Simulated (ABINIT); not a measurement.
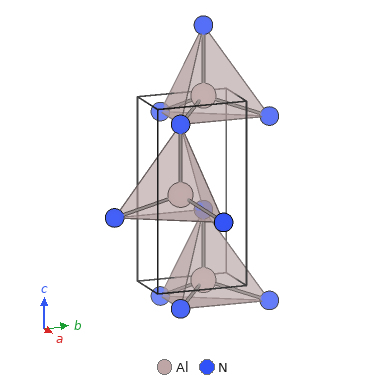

System: AlN, space group P6_3mc (No. 186). The picture shows the cell.

Input of the run:
```
# Datasets
ndtset 3

# Pseudopotentials
pp_dirpath "./"
pseudos "Al.upf, N.upf"

# Structure
acell 3*1.0
rprim
     5.8245444182     0.0000000000     0.0000000000
    -2.9122721996     5.0442034256     0.0000000000
     0.0000000000     0.0000000000     9.3232799681
ntypat 2
znucl 13 7
natom 4
typat 1 1 2 2
chkprim 0
chksymtnons 0
tolsym 1.0e-6
xred
            1/3            2/3  -0.0009759100
            2/3            1/3   0.4990240900
            1/3            2/3   0.3809759100
            2/3            1/3   0.8809759100

# Plane-wave basis
ecut 42.0

# k points
ngkpt 8 8 4
nshiftk 1
shiftk 0.0 0.0 0.5

# Exchange and correlation
ixc 7

# Bands and occupations
nband 8
occopt 1

# SCF cycle
nstep 80
diemac 6.0

# Output
prteig 0
prtebands 0
prtwf 0
prtden 0
prtpot 0

# Dataset 1: ground state
kptopt1 1
tolvrs1 1.0e-15
prtwf1 1

# Dataset 2: derivatives of the wave functions by k
iscf2 -3
rfelfd2 2
rfdir2 1 1 1
getwfk2 1
kptopt2 2
nqpt2 1
qpt2 0.0 0.0 0.0
tolwfr2 1.0e-18
prtwf2 1

# Dataset 3: response at q = 0 to electric field, atomic displacements
rfelfd3 3
rfphon3 1
rfatpol3 1 4
rfdir3 1 1 1
getwfk3 1
getddk3 2
kptopt3 2
nqpt3 1
qpt3 0.0 0.0 0.0
tolvrs3 1.0e-8
```

Launched with:
```bash
abinit run.abi > log 2>&1
mrgddb < mrgddb.in > mrgddb.log 2>&1
anaddb anaddb.abi > anaddb.log 2>&1
```

Method: Born effective charges by linear response at the zone centre, in units of the proton charge, Cartesian axes of the given cell; plane-wave DFT, no spin polarisation (ABINIT 10.8.3). Level: LDA.

- k mesh: 8×8×4
- occupations: fixed
- potentials: PseudoDojo NC SR LDA v0.4.1 standard
- wave cutoff: 1143 eV
- program settings: cutoff over hint 1

What does the calculation give for the mean Born effective charge of each atom? The cases: Al 1; Al 2; N 1; N 2.

All are equal in size, 2.56 e, and the charges add up to 0.00 e. Al 1, Al 2, N 1 and N 2 are equally anisotropic; for Al 1: its diagonal components run from 2.51 to 2.67 e.

```
atom  mean Born effective charge (e)  Born charge xx (e)  Born charge zz (e)
Al 1                           2.563               2.509               2.671
Al 2                           2.563               2.509               2.671
 N 1                          -2.563              -2.509              -2.671
 N 2                          -2.563              -2.509              -2.671
```

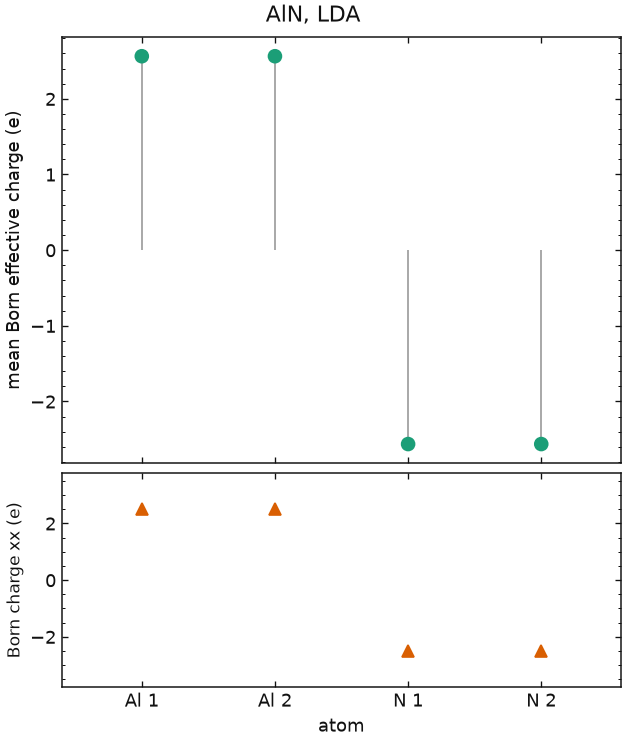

Keep in mind: shifted mesh, misses the zone centre.

Run time: the LDA phonon run behind this took 15 min (wall time) on one thread of Intel Xeon Platinum 8375C (Ice Lake). The host was shared, so the time is rough.
